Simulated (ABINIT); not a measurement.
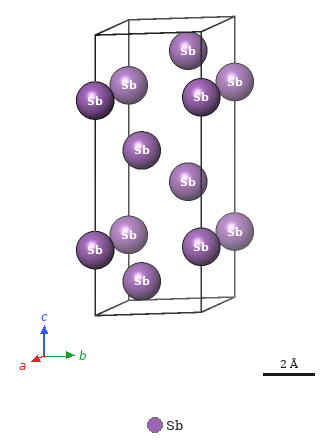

**Figure 1.** The structure as given in the input (spheres-only view of the cell 3 times as large as that of the calculation, set on its symmetry axes, seen slightly off an axis).

**Phonon bands calculation of Sb (part 1 of 4)**

System: Sb (R-3m, 2 atoms in the cell).
Method: Kohn-Sham DFT of a periodic cell, PBE, JTH PAW PBE v2.0 sp, no spin polarisation (ABINIT 10.8.3).

The structure derives from an entry of the Crystallography Open Database.

## The input
```
ndtset 5

pp_dirpath "./"
pseudos "Sb.GGA_PBE-JTH_sp.xml"

acell 3*1.0 Angstrom
rprim
     2.1542000000     1.2437279499     3.7580000000
    -2.1542000000     1.2437279499     3.7580000000
     0.0000000000    -2.4874558998     3.7580000000
ntypat 1
znucl 51
natom 2
typat 1 1
xred
   0.7665100000   0.7665100000   0.7665100000
   0.2334900000   0.2334900000   0.2334900000

ecut 11.0
pawecutdg 22.0
pawxcdev 0

ngkpt 6 6 6
nshiftk 1
shiftk 0.0 0.0 0.0

ixc 11

nband 13
occopt 3
tsmear 0.05 eV

nstep 80

prteig 0
prtebands 0
prtwf 0
prtden 0
prtpot 0

kptopt1 1
tolvrs1 1.0e-11
prtwf1 1
tolwfr1 1.0e-14
nbdbuf1 4
nline1 6

rfphon2 1
rfatpol2 1 2
rfdir2 1 1 1
getwfk2 1
kptopt2 2
nqpt2 1
qpt2 0.0 0.0 0.0
tolvrs2 1.0e-8

rfphon3 1
rfatpol3 1 2
rfdir3 1 1 1
getwfk3 1
kptopt3 3
nqpt3 1
qpt3 1/2 0.0 0.0
tolvrs3 1.0e-8

rfphon4 1
rfatpol4 1 2
rfdir4 1 1 1
getwfk4 1
kptopt4 3
nqpt4 1
qpt4 1/2 1/2 0.0
tolvrs4 1.0e-8

rfphon5 1
rfatpol5 1 2
rfdir5 1 1 1
getwfk5 1
kptopt5 3
nqpt5 1
qpt5 1/2 1/2 1/2
tolvrs5 1.0e-8
```

## File mrgddb.in
```
merged_DDB
Sb
5
runo_DS1_DDB
runo_DS2_DDB
runo_DS3_DDB
runo_DS4_DDB
runo_DS5_DDB
```

## File anaddb.abi
```
ddb_filepath "merged_DDB"
output_file "anaddb.abo"
outdata_prefix "ana"
asr 1
chneut 0
dipdip 0
dieflag 0
enunit 0
ifcflag 1
brav 1
ngqpt 2 2 2
nqshft 1
q1shft 0.0 0.0 0.0
nqpath 3
ndivsm 6
qpath
     0.0000000000     0.0000000000     0.0000000000
     0.5000000000     0.0000000000     0.0000000000
     0.5000000000     0.2396873643    -0.2396873643
prtdos 2
ng2qpt 20 20 20
dosdeltae 2.0e-5
```

Run on 4 threads of Arm Neoverse V2, 24 GiB of memory available, shared host.

Launch command:
```bash
mpirun --bind-to none -np 4 abinit run.abi > log 2>&1
mrgddb < mrgddb.in > mrgddb.log 2>&1
anaddb anaddb.abi > anaddb.log 2>&1
```

## Output
```
.Version 10.8.3 of ABINIT
 DATASET    1 : space group R-3 m (#166); Bravais hR (rhombohedral)
================================================================================
 Values of the parameters that define the memory need for DATASET  1.
     intxc =       0    ionmov =       0      iscf =      17    lmnmax =       8
     lnmax =       4     mgfft =      27  mpssoang =       2    mqgrid =    3001
     natom =       2  nloc_mem =       2    nspden =       1   nspinor =       1
    nsppol =       1      nsym =      12    n1xccc =       1    ntypat =       1
    occopt =       3   xclevel =       2
       mpw =         726          nfft =       19683          nkpt =          32
Pmy_natom=         1
 PAW method is used; the additional fine FFT grid is defined by:
   mgfftf=        36    nfftf =     46656
================================================================================
================================================================================

 DATASET    2 : space group R-3 m (#166); Bravais hR (rhombohedral)
================================================================================
 Values of the parameters that define the memory need for DATASET  2 (RF).
     intxc =       0      iscf =       7    lmnmax =       8     lnmax =       4
     mgfft =      27  mpssoang =       2    mqgrid =    3001     natom =       2
  nloc_mem =       2    nspden =       1   nspinor =       1    nsppol =       1
      nsym =      12    n1xccc =       1    ntypat =       1    occopt =       3
   xclevel =       2
      nfft =       19683          nkpt =         112
Pmy_natom=         1
================================================================================
================================================================================

 DATASET    3 : space group R-3 m (#166); Bravais hR (rhombohedral)
================================================================================
 Values of the parameters that define the memory need for DATASET  3 (RF).
     intxc =       0      iscf =       7    lmnmax =       8     lnmax =       4
     mgfft =      30  mpssoang =       2    mqgrid =    3001     natom =       2
  nloc_mem =       2    nspden =       1   nspinor =       1    nsppol =       1
      nsym =      12    n1xccc =       1    ntypat =       1    occopt =       3
   xclevel =       2
      nfft =       27000          nkpt =         216
Pmy_natom=         1
================================================================================
================================================================================

 DATASET    4 : space group R-3 m (#166); Bravais hR (rhombohedral)
================================================================================
 Values of the parameters that define the memory need for DATASET  4 (RF).
     intxc =       0      iscf =       7    lmnmax =       8     lnmax =       4
     mgfft =      30  mpssoang =       2    mqgrid =    3001     natom =       2
  nloc_mem =       2    nspden =       1   nspinor =       1    nsppol =       1
      nsym =      12    n1xccc =       1    ntypat =       1    occopt =       3
   xclevel =       2
      nfft =       27000          nkpt =         216
Pmy_natom=         1
================================================================================
================================================================================

 DATASET    5 : space group R-3 m (#166); Bravais hR (rhombohedral)
================================================================================
 Values of the parameters that define the memory need for DATASET  5 (RF).
     intxc =       0      iscf =       7    lmnmax =       8     lnmax =       4
     mgfft =      30  mpssoang =       2    mqgrid =    3001     natom =       2
  nloc_mem =       2    nspden =       1   nspinor =       1    nsppol =       1
      nsym =      12    n1xccc =       1    ntypat =       1    occopt =       3
   xclevel =       2
      nfft =       27000          nkpt =         216
Pmy_natom=         1
================================================================================
================================================================================

--------------------------------------------------------------------------------
------------- Echo of variables that govern the present computation ------------
--------------------------------------------------------------------------------
 -outvars: echo values of preprocessed input variables --------
            acell      1.8897261259E+00  1.8897261259E+00  1.8897261259E+00 Bohr
              amu      1.21753000E+02
             ecut      1.10000000E+01 Hartree
           getwfk1          0
           getwfk2          1
           getwfk3          1
           getwfk4          1
           getwfk5          1
             iscf1         17
             iscf2          7
             iscf3          7
             iscf4          7
             iscf5          7
                       outvar_i_n : Printing only first  50 k-points.
              ixc          11
           jdtset        1    2    3    4    5
                       outvar_i_n : Printing only first  50 k-points.
           kptopt1          1
           kptopt2          2
           kptopt3          3
           kptopt4          3
           kptopt5          3
         kptrlatt        6    0    0      0    6    0      0    0    6
          kptrlen      4.88501762E+01
            natom           2
            nband1         13
            nband2         13
            nband3         13
            nband4         13
            nband5         13
           nbdbuf1          4
           nbdbuf2          2
           nbdbuf3          2
           nbdbuf4          2
           nbdbuf5          2
           ndtset           5
            ngfft1         27      27      27
            ngfft2         27      27      27
            ngfft3         30      30      30
            ngfft4         30      30      30
            ngfft5         30      30      30
          ngfftdg1         36      36      36
          ngfftdg2         36      36      36
          ngfftdg3         40      40      40
          ngfftdg4         40      40      40
          ngfftdg5         40      40      40
             nkpt1         32
             nkpt2        112
             nkpt3        216
             nkpt4        216
             nkpt5        216
            nline1          6
            nline2          4
            nline3          4
            nline4          4
            nline5          4
             nqpt1          0
             nqpt2          1
             nqpt3          1
             nqpt4          1
             nqpt5          1
            nstep          80
             nsym          12
           ntypat           1
                       prtocc : prtvol=0, do not print more k-points.
                       prtocc : prtvol=0, do not print more k-points.
                       prtocc : prtvol=0, do not print more k-points.
                       prtocc : prtvol=0, do not print more k-points.
           occopt           3
        optdriver1          0
        optdriver2          1
        optdriver3          1
        optdriver4          1
        optdriver5          1
        pawecutdg      2.20000000E+01 Hartree
         pawxcdev           0
           prtden           0
        prtebands           0
           prteig           0
            prtwf1          1
            prtwf2          0
            prtwf3          0
            prtwf4          0
            prtwf5          0
              qpt1     0.00000000E+00  0.00000000E+00  0.00000000E+00
              qpt2     0.00000000E+00  0.00000000E+00  0.00000000E+00
              qpt3     5.00000000E-01  0.00000000E+00  0.00000000E+00
              qpt4     5.00000000E-01  5.00000000E-01  0.00000000E+00
              qpt5     5.00000000E-01  5.00000000E-01  5.00000000E-01
           rfphon1          0
           rfphon2          1
           rfphon3          1
           rfphon4          1
           rfphon5          1
            rprim      2.1542000000E+00  1.2437279499E+00  3.7580000000E+00
                      -2.1542000000E+00  1.2437279499E+00  3.7580000000E+00
                       0.0000000000E+00 -2.4874558998E+00  3.7580000000E+00
          spgroup         166
           tolvrs1     1.00000000E-11
           tolvrs2     1.00000000E-08
           tolvrs3     1.00000000E-08
           tolvrs4     1.00000000E-08
           tolvrs5     1.00000000E-08
           tolwfr1     1.00000000E-14
           tolwfr2     0.00000000E+00
           tolwfr3     0.00000000E+00
           tolwfr4     0.00000000E+00
           tolwfr5     0.00000000E+00
           tsmear      1.83746611E-03 Hartree
            typat      1  1
           useylm           1
                       outvars : Printing only first  50 k-points.
           xangst      6.5944698456E-17 -2.8312531642E-17  8.6416337400E+00
                      -7.1942261302E-18 -4.0728238676E-17  2.6323662600E+00
            xcart      1.2461741954E-16 -5.3502930734E-17  1.6330321049E+01
                      -1.3595117074E-17 -7.6965216688E-17  4.9744512945E+00
             xred      7.6651000000E-01  7.6651000000E-01  7.6651000000E-01
                       2.3349000000E-01  2.3349000000E-01  2.3349000000E-01
            znucl       51.00000

================================================================================

 chkinp: Checking input parameters for consistency, jdtset=   1.

 chkinp: Checking input parameters for consistency, jdtset=   2.

 chkinp: Checking input parameters for consistency, jdtset=   3.

 chkinp: Checking input parameters for consistency, jdtset=   4.

 chkinp: Checking input parameters for consistency, jdtset=   5.

================================================================================
== DATASET  1 ==================================================================

--- !DatasetInfo
iteration_state: {dtset: 1, }
dimensions: {natom: 2, nkpt: 32, mband: 13, nsppol: 1, nspinor: 1, nspden: 1, mpw: 726, }
cutoff_energies: {ecut:  11.0, pawecutdg:  22.0, }
electrons: {nelect:   1.00000000E+01, charge:   0.00000000E+00, occopt:   3.00000000E+00, tsmear:   1.83746611E-03, }
meta: {optdriver: 0, ionmov: 0, optcell: 0, iscf: 17, paral_kgb: 0, }
...

 Exchange-correlation functional for the present dataset will be:
  GGA: Perdew-Burke-Ernzerhof functional - ixc=11
  J.P.Perdew, K.Burke, M.Ernzerhof, PRL 77, 3865 (1996)

 Real(R)+Recip(G) space primitive vectors, cartesian coordinates (Bohr,Bohr^-1):
 R(1)=  4.0708480  2.3503052  7.1015908  G(1)=  0.1228245  0.0709128  0.0469378
 R(2)= -4.0708480  2.3503052  7.1015908  G(2)= -0.1228245  0.0709128  0.0469378
 R(3)=  0.0000000 -4.7006104  7.1015908  G(3)=  0.0000000 -0.1418256  0.0469378
 Unit cell volume ucvol=  4.0767684E+02 bohr^3
 Angles (23,13,12)=  5.71101732E+01  5.71101732E+01  5.71101732E+01 degrees

 Coarse grid specifications (used for wave-functions):

 getcut: wavevector=  0.0000  0.0000  0.0000  ngfft=  27  27  27
         ecut(hartree)=     11.000   => boxcut(ratio)=   2.04488

 Fine grid specifications (used for densities):

 getcut: wavevector=  0.0000  0.0000  0.0000  ngfft=  36  36  36
         ecut(hartree)=     22.000   => boxcut(ratio)=   2.00237

--- Pseudopotential description ------------------------------------------------
- pspini: atom type   1  psp file is ./Sb.GGA_PBE-JTH_sp.xml
 Pseudopotential format is: paw10
 basis_size (lnmax)=  4 (lmn_size=  8), orbitals=   0   0   1   1
 Spheres core radius: rc_sph= 2.30676011
 Shapefunction is SIN type: shapef(r)=[sin(pi*r/rshp)/(pi*r/rshp)]**2
 Radius for shape functions =  2.10122246
 Compensation charge density is not taken into account in XC energy/potential

   3.72599914E+03                                ecore*ucvol(ha*bohr**3)
--------------------------------------------------------------------------------

================================================================================

--- !BeginCycle
iteration_state: {dtset: 1, }
solver: {iscf: 17, nstep: 80, nline: 6, wfoptalg: 10, }
tolerances: {tolwfr: 1.00E-14, tolvrs: 1.00E-11, }
...

     iter   Etot(hartree)      deltaE(h)  residm     nres2
 ETOT  1  -11.239528942510    -1.124E+01 1.213E-01 3.497E-01
 ETOT  2  -11.324825343640    -8.530E-02 9.556E-06 4.971E-02
 ETOT  3  -11.324307459156     5.179E-04 2.842E-06 8.025E-03
 ETOT  4  -11.324254246037     5.321E-05 1.112E-06 2.081E-04
 ETOT  5  -11.324257098390    -2.852E-06 5.584E-08 1.287E-05
 ETOT  6  -11.324257377164    -2.788E-07 6.273E-09 1.930E-07
 ETOT  7  -11.324257389619    -1.246E-08 2.244E-10 1.141E-08
 ETOT  8  -11.324257389202     4.173E-10 4.892E-12 9.589E-10
 ETOT  9  -11.324257389205    -3.203E-12 3.799E-13 5.993E-11
 ETOT 10  -11.324257389205     5.151E-14 2.633E-14 9.906E-12
 ETOT 11  -11.324257389205    -4.032E-13 9.955E-15 5.486E-13

 At SCF step   11  max residual=  9.95E-15 < tolwfr=  1.00E-14 AND nres2   =  5.49E-13 < tolvrs=  1.00E-11 =>converged.

 Cartesian components of stress tensor (hartree/bohr^3)
  sigma(1 1)= -1.03850089E-04  sigma(3 2)=  0.00000000E+00
  sigma(2 2)= -1.03850090E-04  sigma(3 1)=  0.00000000E+00
  sigma(3 3)= -9.34319131E-05  sigma(2 1)=  0.00000000E+00

--- !ResultsGS
iteration_state: {dtset: 1, }
comment   : Summary of ground state results
lattice_vectors:
- [  4.0708480,   2.3503052,   7.1015908, ]
- [ -4.0708480,   2.3503052,   7.1015908, ]
- [  0.0000000,  -4.7006104,   7.1015908, ]
lattice_lengths: [   8.51636,    8.51636,    8.51636, ]
lattice_angles: [ 57.110,  57.110,  57.110, ] # degrees, (23, 13, 12)
lattice_volume:   4.0767684E+02
convergence: {deltae: -4.032E-13, res2:  5.486E-13, residm:  9.955E-15, diffor: null, }
etotal    :  -1.13242574E+01
entropy   :   0.00000000E+00
fermie    :  -6.60195260E-01
cartesian_stress_tensor: # hartree/bohr^3
- [ -1.03850089E-04,   0.00000000E+00,   0.00000000E+00, ]
- [  0.00000000E+00,  -1.03850090E-04,   0.00000000E+00, ]
- [  0.00000000E+00,   0.00000000E+00,  -9.34319131E-05, ]
pressure_GPa:   2.9532E+00
xred      :
- [  7.6651E-01,   7.6651E-01,   7.6651E-01, Sb]
- [  2.3349E-01,   2.3349E-01,   2.3349E-01, Sb]
cartesian_forces: # hartree/bohr
- [ -1.23723023E-19,   2.94496863E-19,  -2.32010837E-03, ]
- [  1.23723023E-19,  -2.94496863E-19,   2.32010837E-03, ]
force_length_stats: {min:   2.32010837E-03, max:   2.32010837E-03, mean:   2.32010837E-03, }
...

 Integrated electronic density in atomic spheres:
 ------------------------------------------------
 Atom  Sphere_radius  Integrated_density
    1        2.30676          2.26607100
    2        2.30676          2.26607100

================================================================================

 ----iterations are completed or convergence reached----
```

Run time: the ABINIT run behind this needed 2.1 min on 4 MPI ranks of Arm Neoverse V2. The machine was shared with other jobs, which can slow a run.
